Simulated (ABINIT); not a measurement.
# AgBr (Fm-3m): G0W0 in ABINIT against the wavefunction cutoff in GW

Wanted: the cheapest wavefunction cutoff in GW that holds the gap of AgBr (Fm-3m).

Calculated with ABINIT 10.8.3; PBE and many-body steps on it, plane waves.

The database entry behind the starting cell differs from later determinations by our own check (about 0.6 % short of the room-temperature cell), so it need not match the best structure at ambient conditions.

### Step 1. Set-up

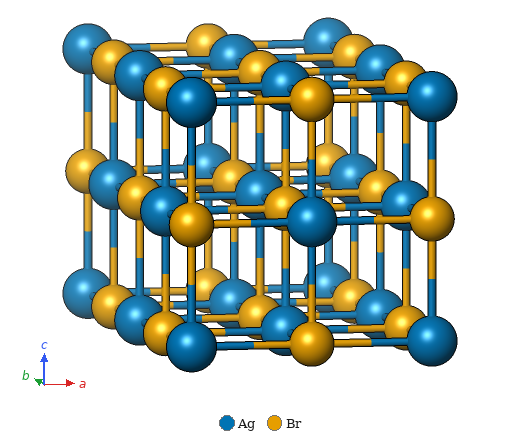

The cell as given, slightly off an axis (silver blue, bromine orange). 1×2×1 cells are drawn. This picture shows the conventional cell, with its axes. Some periodic images of atoms are drawn too.

The cell and positions come from the Crystallography Open Database and are kept as given unless a step says otherwise.

### Step 2. Screening, 4×4×4 mesh, 89 bands, screening to 163.3 eV

This step: ABINIT 10.8.3; RPA screening on PBE, plane waves, norm-conserving pseudopotentials.

The RPA dielectric matrix is built and inverted for each q.

File run.abi:

```
acell 3*1.0 Angstrom
rprim 
  -0.000000000000 2.870150000000 2.870150000000
  2.870150000000 0.000000000000 2.870150000000
  2.870150000000 2.870150000000 0.000000000000
ntypat 2
znucl 47 35
natom 2
typat 1 2
xred 
  0.000000000000 0.000000000000 0.000000000000
  0.500000000000 0.500000000000 0.500000000000
pp_dirpath "pseudos"
pseudos "Ag.upf, Br.upf"
ecut 37
ngkpt 4 4 4
nshiftk 1
shiftk 0 0 0
kptopt 1
chksymbreak 0
istwfk *1
occopt 1
irdwfk 1
optdriver 3
nband 89
ecuteps 6
inclvkb 2
awtr 1
symchi 1
ecutwfn 11.1
indata_prefix "in"
outdata_prefix "out"
tmpdata_prefix "tmp"
```

The run is started by

```bash
$ OMP_NUM_THREADS=1 mpirun -n 8 abinit run.abi > log
```

Log:

```text
.Version 10.8.3 of ABINIT. v10.8.2 released Aug 2026.

 Symmetries : space group Fm -3 m (#225); Bravais cF (face-center cubic)
[... echo of the input left out ...]
== DATASET  1 ==================================================================
-   mpi_nproc: 8, omp_nthreads: 1 (-1 if OMP is not activated)

--- !DatasetInfo
iteration_state: {dtset: 1, }
dimensions: {natom: 2, nkpt: 8, mband: 89, nsppol: 1, nspinor: 1, nspden: 1, mpw: 588, }
cutoff_energies: {ecut:  11.1, pawecutdg:  -1.0, }
electrons: {nelect:   2.60000000E+01, charge:   0.00000000E+00, occopt:   1.00000000E+00, tsmear:   1.00000000E-02, }

 SCREENING: Calculation of the susceptibility and dielectric matrices

 Based on a program developped by R.W. Godby, V. Olevano, G. Onida, and L. Reining.
 Incorporated in ABINIT by V. Olevano, G.-M. Rignanese, and M. Torrent.
.Using double precision arithmetic ; gwpc =  8

[... cell and pseudopotentials left out ...]
--------------------------------------------------------------------------------

 ==== K-mesh for the wavefunctions ====
 Number of points in the irreducible wedge :     8
[... list of points left out ...]
 Together with 48 symmetry operations and time-reversal symmetry
 yields    64 points in the full Brillouin Zone.

 ==== Q-mesh for the screening function ====
 Number of points in the irreducible wedge :     8
[... list of points left out ...]
 Together with 48 symmetry operations and time-reversal symmetry
 yields    64 points in the full Brillouin Zone.

 setmesh: FFT mesh size selected  =    20x   20x   20
          total number of points  =         8000

 vcoul_init : cutoff-mode = AUXILIARY_FUNCTION
 q-points for optical limit:   1
     1)      0.000010    0.000020    0.000030

- screening: taking advantage of time-reversal symmetry
- Maximum band index for partially occupied states nbvw = 13
- Remaining bands to be divided among processors   nbcw = 76
- Number of bands treated by each node ~9

 Number of electrons calculated from density =   25.6584; Expected =   26.0000
 average of density, n =  0.080406
 r_s =    1.4373
 omega_plasma =   27.3527 [eV]

 calculating chi0 at frequencies [eV] :
  1    0.000000E+00    0.000000E+00
  2    0.000000E+00    2.735268E+01

--------------------------------------------------------------------------------
  q-point number  1        q = ( 0.000000, 0.000000, 0.000000) [r.l.u.]
--------------------------------------------------------------------------------
[... chi0 elements left out ...]
 For q-point:  0.000010 0.000020 0.000030
  dielectric constant =   6.8708
  dielectric constant without local fields =   7.4155

  Average fulfillment of the sum rule on Im[epsilon] for q-point    1 :     60.67  [%]
[... wings left out ...]
  q-point number  2        q = ( 0.250000, 0.000000, 0.000000) [r.l.u.]
--------------------------------------------------------------------------------
[... chi0 elements left out ...]
  Average fulfillment of the sum rule on Im[epsilon] for q-point    2 :     77.21  [%]

 [... 6 further q-points ...]
```

The job ended after 8.5 s (8 MPI ranks of AMD EPYC 7R43, shared host; peak memory 0.75 GiB).

This step gave:

* ε∞ with local fields, on this mesh, along the program's q direction: 6.871
* the same without local fields: 7.415
* plasma frequency: 27.35 eV
* plane waves in the screening matrix: 229

Local fields lower ε∞ by 7 %. On a Γ-centred mesh this coarse the value itself is usually too large, while a short band sum pulls it down.

### Step 3. 11.1 Ha

This step: G0W0 on PBE, plane waves, norm-conserving pseudopotentials.

run.abi: that of step 2 with these lines changed.

```diff
@@ -23,8 +23,17 @@
 irdwfk 1
-optdriver 3
+optdriver 4
 nband 89
+gwcalctyp 0
+ecutsigx 11.1
+symsigma 1
+nkptgw 2
+kptgw 
+  0.5000000000 0.0000000000 0.0000000000
+  0.0000000000 0.0000000000 0.0000000000
+bdgw 
+  12 15
+  11 17
 ecuteps 6
-inclvkb 2
-awtr 1
-symchi 1
+irdscr 1
+ppmodel 1
 ecutwfn 11.1
```

Log:

```text
.Version 10.8.3 of ABINIT. v10.8.2 released Aug 2026.

 Symmetries : space group Fm -3 m (#225); Bravais cF (face-center cubic)
[... echo of the input left out ...]
== DATASET  1 ==================================================================
-   mpi_nproc: 8, omp_nthreads: 1 (-1 if OMP is not activated)

--- !DatasetInfo
iteration_state: {dtset: 1, }
dimensions: {natom: 2, nkpt: 8, mband: 89, nsppol: 1, nspinor: 1, nspden: 1, mpw: 588, }
cutoff_energies: {ecut:  11.1, pawecutdg:  -1.0, }
electrons: {nelect:   2.60000000E+01, charge:   0.00000000E+00, occopt:   1.00000000E+00, tsmear:   1.00000000E-02, }

 SIGMA: Calculation of the GW corrections

 Based on a program developped by R.W. Godby, V. Olevano, G. Onida, and L. Reining.
 Incorporated in ABINIT by V. Olevano, G.-M. Rignanese, and M. Torrent.
.Using double precision arithmetic ; gwpc =  8

[... cell and pseudopotentials left out ...]
--------------------------------------------------------------------------------

 ==== K-mesh for the wavefunctions ====
 Number of points in the irreducible wedge :     8
[... list of points left out ...]
 Together with 48 symmetry operations and time-reversal symmetry
 yields    64 points in the full Brillouin Zone.

 ==== Q-mesh for screening function ====
 Number of points in the irreducible wedge :     8
[... list of points left out ...]
 Together with 48 symmetry operations and time-reversal symmetry
 yields    64 points in the full Brillouin Zone.

 vcoul_init : cutoff-mode = AUXILIARY_FUNCTION
 q-points for optical limit:   1
     1)      0.000010    0.000020    0.000030
 setmesh: FFT mesh size selected  =    24x   24x   24
          total number of points  =        13824

 Number of electrons calculated from density =   25.6584; Expected =   26.0000
 average of density, n =  0.080406
 r_s =    1.4373
 omega_plasma =   27.3527 [eV]

 === KS Band Gaps ===
  >>>> For spin  1
   Minimum direct gap =   2.6040 [eV], located at k-point      :   0.0000  0.0000  0.0000
   Fundamental gap    =   0.6721 [eV], Top of valence bands at :   0.5000  0.0000  0.0000
                                       Bottom of conduction at :   0.0000  0.0000  0.0000
 SIGMA fundamental parameters:
 PLASMON POLE MODEL  1
 number of plane-waves for SigmaX                  537
 number of plane-waves for SigmaC and W            229
 number of plane-waves for wavefunctions           537
 number of bands                                    89
 number of independent spin polarizations            1
 number of spinorial components                      1
 number of k-points in IBZ                           8
 number of q-points in IBZ                           8
 number of symmetry operations                      48
 number of k-points in BZ                           64
 number of q-points in BZ                           64
 number of frequencies for dSigma/dE                 9
 frequency step for dSigma/dE [eV]                0.25
 number of omega for Sigma on real axis              0
 max omega for Sigma on real axis  [eV]           0.00
 zcut for avoiding poles [eV]                     0.10

 EPSILON^-1 parameters (SCR file):
 dimension of the eps^-1 matrix on file            229
 dimension of the eps^-1 matrix used               229
 number of plane-waves for wavefunctions           537
 number of bands                                    89
 number of q-points in IBZ                           8
 number of frequencies                               2
 number of real frequencies                          1
 number of imag frequencies                          1

 matrix elements of self-energy operator (all in [eV])

 Perturbative Calculation

--- !SelfEnergy_ee
iteration_state: {dtset: 1, }
kpoint     : [   0.500,    0.000,    0.000, ]
spin       : 1
KS_gap     :    3.739
QP_gap     :    3.867
Delta_QP_KS:    0.129
data: !SigmaeeData |
     Band     E0 <VxcDFT>   SigX SigC(E0)      Z dSigC/dE  Sig(E)    E-E0       E
       12   4.902 -18.969 -22.072   3.266   0.807  -0.239 -18.838   0.131   5.033
       13   4.902 -18.969 -22.072   3.266   0.807  -0.239 -18.838   0.131   5.033
       14   8.640  -8.750  -4.605  -3.833   0.833  -0.201  -8.490   0.260   8.900
       15  11.496 -12.942  -6.948  -4.887   0.800  -0.250 -12.056   0.886  12.382

--- !SelfEnergy_ee
iteration_state: {dtset: 1, }
kpoint     : [   0.000,    0.000,    0.000, ]
spin       : 1
KS_gap     :    2.604
QP_gap     :    3.715
Delta_QP_KS:    1.111
data: !SigmaeeData |
     Band     E0 <VxcDFT>   SigX SigC(E0)      Z dSigC/dE  Sig(E)    E-E0       E
       11   2.970 -13.209 -16.659   2.536   0.796  -0.256 -13.937  -0.728   2.242
       12   2.970 -13.209 -16.659   2.536   0.796  -0.256 -13.937  -0.728   2.242
       13   2.970 -13.209 -16.659   2.536   0.796  -0.256 -13.937  -0.728   2.242
       14   5.574 -10.367  -6.244  -3.659   0.827  -0.209  -9.984   0.383   5.957
       15  14.829 -10.988  -5.828  -4.255   0.817  -0.224 -10.249   0.739  15.568
       16  14.829 -10.988  -5.828  -4.255   0.817  -0.224 -10.249   0.739  15.568
       17  14.829 -10.988  -5.828  -4.255   0.817  -0.224 -10.249   0.739  15.568

== END DATASET(S) ==============================================================
================================================================================

 -outvars: echo values of variables after computation  --------
           etotal      0.0000000000E+00
            nband          89
             nkpt           8
          spgroup         225
 [... the other variables as echoed above ...]

 Calculation completed.
```

Wall time 6.9 s (8 MPI ranks); peak memory 0.85 GiB; 52 s of CPU time.

Numbers from this step:

```
G0W0 gap on the points computed              : 0.9240 eV
starting gap on the mesh                     : 0.6721 eV
k of the valence top                         : 0.5, 0, 0
k of the conduction bottom                   : 0, 0, 0
Z at the valence top                         : 0.807
Z at the conduction bottom                   : 0.827
least direct G0W0 gap on the computed points : 3.715 eV
```

### Step 4. Screening, 4×4×4 mesh, 89 bands, screening to 163.3 eV

This step: RPA screening on PBE, plane waves, norm-conserving pseudopotentials.

run.abi: that of step 3 with these lines changed.

```diff
@@ -23,18 +23,9 @@
 irdwfk 1
-optdriver 4
+optdriver 3
 nband 89
-gwcalctyp 0
-ecutsigx 11.1
-symsigma 1
-nkptgw 2
-kptgw 
-  0.5000000000 0.0000000000 0.0000000000
-  0.0000000000 0.0000000000 0.0000000000
-bdgw 
-  12 15
-  11 17
 ecuteps 6
-irdscr 1
-ppmodel 1
-ecutwfn 11.1
+inclvkb 2
+awtr 1
+symchi 1
+ecutwfn 18.5
 indata_prefix "in"
```

Log:

```text
.Version 10.8.3 of ABINIT. v10.8.2 released Aug 2026.

 Symmetries : space group Fm -3 m (#225); Bravais cF (face-center cubic)
[... echo of the input left out ...]
== DATASET  1 ==================================================================
-   mpi_nproc: 8, omp_nthreads: 1 (-1 if OMP is not activated)

--- !DatasetInfo
iteration_state: {dtset: 1, }
dimensions: {natom: 2, nkpt: 8, mband: 89, nsppol: 1, nspinor: 1, nspden: 1, mpw: 1243, }
cutoff_energies: {ecut:  18.5, pawecutdg:  -1.0, }
electrons: {nelect:   2.60000000E+01, charge:   0.00000000E+00, occopt:   1.00000000E+00, tsmear:   1.00000000E-02, }

 SCREENING: Calculation of the susceptibility and dielectric matrices

 Based on a program developped by R.W. Godby, V. Olevano, G. Onida, and L. Reining.
 Incorporated in ABINIT by V. Olevano, G.-M. Rignanese, and M. Torrent.
.Using double precision arithmetic ; gwpc =  8

[... cell and pseudopotentials left out ...]
--------------------------------------------------------------------------------

 ==== K-mesh for the wavefunctions ====
 Number of points in the irreducible wedge :     8
[... list of points left out ...]
 Together with 48 symmetry operations and time-reversal symmetry
 yields    64 points in the full Brillouin Zone.

 ==== Q-mesh for the screening function ====
 Number of points in the irreducible wedge :     8
[... list of points left out ...]
 Together with 48 symmetry operations and time-reversal symmetry
 yields    64 points in the full Brillouin Zone.

 setmesh: FFT mesh size selected  =    24x   24x   24
          total number of points  =        13824

 vcoul_init : cutoff-mode = AUXILIARY_FUNCTION
 q-points for optical limit:   1
     1)      0.000010    0.000020    0.000030

- screening: taking advantage of time-reversal symmetry
- Maximum band index for partially occupied states nbvw = 13
- Remaining bands to be divided among processors   nbcw = 76
- Number of bands treated by each node ~9

 Number of electrons calculated from density =   25.9700; Expected =   26.0000
 average of density, n =  0.081382
 r_s =    1.4315
 omega_plasma =   27.5183 [eV]

 calculating chi0 at frequencies [eV] :
  1    0.000000E+00    0.000000E+00
  2    0.000000E+00    2.751826E+01

--------------------------------------------------------------------------------
  q-point number  1        q = ( 0.000000, 0.000000, 0.000000) [r.l.u.]
--------------------------------------------------------------------------------
[... chi0 elements left out ...]
 For q-point:  0.000010 0.000020 0.000030
  dielectric constant =   6.8491
  dielectric constant without local fields =   7.3964

  Average fulfillment of the sum rule on Im[epsilon] for q-point    1 :     61.71  [%]
[... wings left out ...]
  q-point number  2        q = ( 0.250000, 0.000000, 0.000000) [r.l.u.]
--------------------------------------------------------------------------------
[... chi0 elements left out ...]
  Average fulfillment of the sum rule on Im[epsilon] for q-point    2 :     76.33  [%]

 [... 6 further q-points ...]
```

It took 12 s on 8 MPI ranks; peak memory 0.94 GiB; 93 s of CPU time.

Numbers from this step:

- ε∞ with local fields, on this mesh, along the program's q direction: 6.849
- the same without local fields: 7.396
- plasma frequency: 27.52 eV
- plane waves in the screening matrix: 229

### Step 5. 18.5 Ha

The self-energy is evaluated for the states that the input lists, and the levels follow from it, in one-shot runs by the linearised quasiparticle equation.

This step: G0W0 on PBE, plane waves, norm-conserving pseudopotentials.

run.abi: that of step 4 with these lines changed.

```diff
@@ -23,8 +23,17 @@
 irdwfk 1
-optdriver 3
+optdriver 4
 nband 89
+gwcalctyp 0
+ecutsigx 18.5
+symsigma 1
+nkptgw 2
+kptgw 
+  0.5000000000 0.0000000000 0.0000000000
+  0.0000000000 0.0000000000 0.0000000000
+bdgw 
+  12 15
+  11 17
 ecuteps 6
-inclvkb 2
-awtr 1
-symchi 1
+irdscr 1
+ppmodel 1
 ecutwfn 18.5
```

Log:

```text
.Version 10.8.3 of ABINIT. v10.8.2 released Aug 2026.

 Symmetries : space group Fm -3 m (#225); Bravais cF (face-center cubic)
[... echo of the input left out ...]
== DATASET  1 ==================================================================
-   mpi_nproc: 8, omp_nthreads: 1 (-1 if OMP is not activated)

--- !DatasetInfo
iteration_state: {dtset: 1, }
dimensions: {natom: 2, nkpt: 8, mband: 89, nsppol: 1, nspinor: 1, nspden: 1, mpw: 1243, }
cutoff_energies: {ecut:  18.5, pawecutdg:  -1.0, }
electrons: {nelect:   2.60000000E+01, charge:   0.00000000E+00, occopt:   1.00000000E+00, tsmear:   1.00000000E-02, }

 SIGMA: Calculation of the GW corrections

 Based on a program developped by R.W. Godby, V. Olevano, G. Onida, and L. Reining.
 Incorporated in ABINIT by V. Olevano, G.-M. Rignanese, and M. Torrent.
.Using double precision arithmetic ; gwpc =  8

[... cell and pseudopotentials left out ...]
--------------------------------------------------------------------------------

 ==== K-mesh for the wavefunctions ====
 Number of points in the irreducible wedge :     8
[... list of points left out ...]
 Together with 48 symmetry operations and time-reversal symmetry
 yields    64 points in the full Brillouin Zone.

 ==== Q-mesh for screening function ====
 Number of points in the irreducible wedge :     8
[... list of points left out ...]
 Together with 48 symmetry operations and time-reversal symmetry
 yields    64 points in the full Brillouin Zone.

 vcoul_init : cutoff-mode = AUXILIARY_FUNCTION
 q-points for optical limit:   1
     1)      0.000010    0.000020    0.000030
 setmesh: FFT mesh size selected  =    30x   30x   30
          total number of points  =        27000

 Number of electrons calculated from density =   25.9700; Expected =   26.0000
[...]
number of omega for Sigma on real axis              0
 max omega for Sigma on real axis  [eV]           0.00
 zcut for avoiding poles [eV]                     0.10

 EPSILON^-1 parameters (SCR file):
 dimension of the eps^-1 matrix on file            229
 dimension of the eps^-1 matrix used               229
 number of plane-waves for wavefunctions          1243
 number of bands                                    89
 number of q-points in IBZ                           8
 number of frequencies                               2
 number of real frequencies                          1
 number of imag frequencies                          1

 matrix elements of self-energy operator (all in [eV])

 Perturbative Calculation

--- !SelfEnergy_ee
iteration_state: {dtset: 1, }
kpoint     : [   0.500,    0.000,    0.000, ]
spin       : 1
KS_gap     :    3.739
QP_gap     :    4.335
Delta_QP_KS:    0.596
data: !SigmaeeData |
     Band     E0 <VxcDFT>   SigX SigC(E0)      Z dSigC/dE  Sig(E)    E-E0       E
       12   4.902 -19.770 -23.799   3.523   0.800  -0.250 -20.175  -0.405   4.497
       13   4.902 -19.770 -23.799   3.523   0.800  -0.250 -20.175  -0.405   4.497
       14   8.640  -8.807  -4.738  -3.840   0.832  -0.201  -8.616   0.191   8.832
[...]
--- !SelfEnergy_ee
iteration_state: {dtset: 1, }
kpoint     : [   0.000,    0.000,    0.000, ]
spin       : 1
KS_gap     :    2.604
QP_gap     :    3.716
Delta_QP_KS:    1.112
data: !SigmaeeData |
     Band     E0 <VxcDFT>   SigX SigC(E0)      Z dSigC/dE  Sig(E)    E-E0       E
[...]
16  14.829 -11.407  -6.458  -4.240   0.822  -0.217 -10.824   0.584  15.412
       17  14.829 -11.407  -6.458  -4.240   0.822  -0.217 -10.824   0.584  15.412

== END DATASET(S) ==============================================================
================================================================================

 -outvars: echo values of variables after computation  --------
           etotal      0.0000000000E+00
            nband          89
             nkpt           8
          spgroup         225
 [... the other variables as echoed above ...]

 Calculation completed.
```

Elapsed: 7.7 s, on 8 MPI ranks; peak memory 1 GiB.

Numbers from this step:

- G0W0 gap on the points computed: 1.436 eV
- starting gap on the mesh: 0.6721 eV
- k of the valence top: 0.5, 0, 0
- k of the conduction bottom: 0, 0, 0
- Z at the valence top: 0.8
- Z at the conduction bottom: 0.827
- least direct G0W0 gap on the computed points: 3.716 eV

The gap on the mesh goes from 0.67 eV to 1.44 eV, a correction of +0.76 eV.

(Part 1 of 2 ends here.)

[Paths, hosts, dates, memory and timing lines, banners, echoed tables and standing remarks are left out of the program output.]

[Logs are printed without paths, hosts, clocks, repeated set-up lines and the standing remarks that a program may print on its own settings, such as how far it seeks lower states.]

[Runs of the session that timed out or met a known fault of the program may be left out.]

[Hosts, paths, dates, database ids (printed as entryN), source tags and the programs' standing remarks are cut or masked in the printed files.]

[G0W0 gaps are taken among the corrected bands and points alone; a level outside them can change the order at an edge.]

[Where the unnamed code stands beside ABINIT at settings called matched, ABINIT's density can come from a denser mesh and the files from another edition; pairs whose starting gaps differed by over 0.03 eV were left out, so agreement reads better than it is.]
